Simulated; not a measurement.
# Electron–phonon coupling of Ru on finer and finer meshes

Ruthenium (Ru), hexagonal, space group P6₃/mmc (No. 194), with a = 2.719 Å and c = 4.296 Å. Computed with PBE. λ is the coupling constant of electrons and phonons, and the mesh of the coupling is the one on which the scattering of electrons was summed.

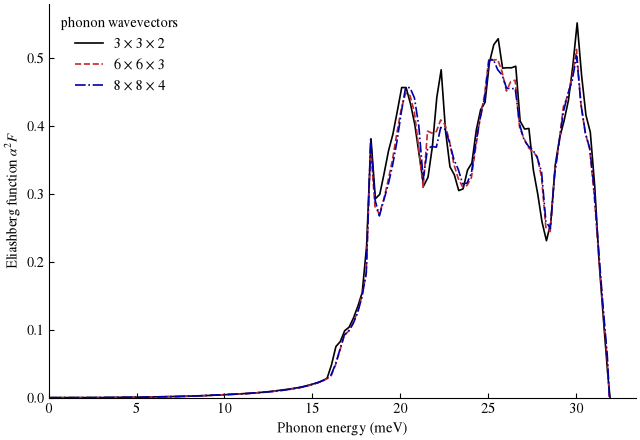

| phonon wavevectors | k-points | mesh of the coupling | λ | mean resistivity at 300 K (μΩ cm) |
| --- | --- | --- | --- | --- |
| 3 × 3 × 2 | 12 × 12 × 6 | 24 × 24 × 12 | 0.469 | 6.97 |
| 6 × 6 × 3 | 24 × 24 × 12 | 36 × 36 × 16 | 0.457 | 6.87 |
| 8 × 8 × 4 | 24 × 24 × 12 | 48 × 48 × 24 | 0.457 | 6.81 |

From the coarsest to the finest set of meshes λ goes from 0.469 to 0.457; the last step changes it by 0.1 %. The table tells which of the meshes change from run to run. How far the last value still is from that of endlessly fine meshes can't be read off these runs.

Wall times of the underlying runs (DFPT phonons and electron-phonon coupling, PBE, Ru, 2 atoms, cutoff 420 eV), all on 1 × NVIDIA GB200 (shared by up to 2 runs) with 16 threads of Arm Neoverse V2, shared host:

| k-mesh | q-mesh | dense mesh | wall time |
| --- | --- | --- | --- |
| 12×12×6 | 3×3×2 | 24×24×12 | 72 s |
| 24×24×12 | 6×6×3 | 36×36×16 | 4.3 min |
| 24×24×12 | 8×8×4 | 48×48×24 | 14 min |
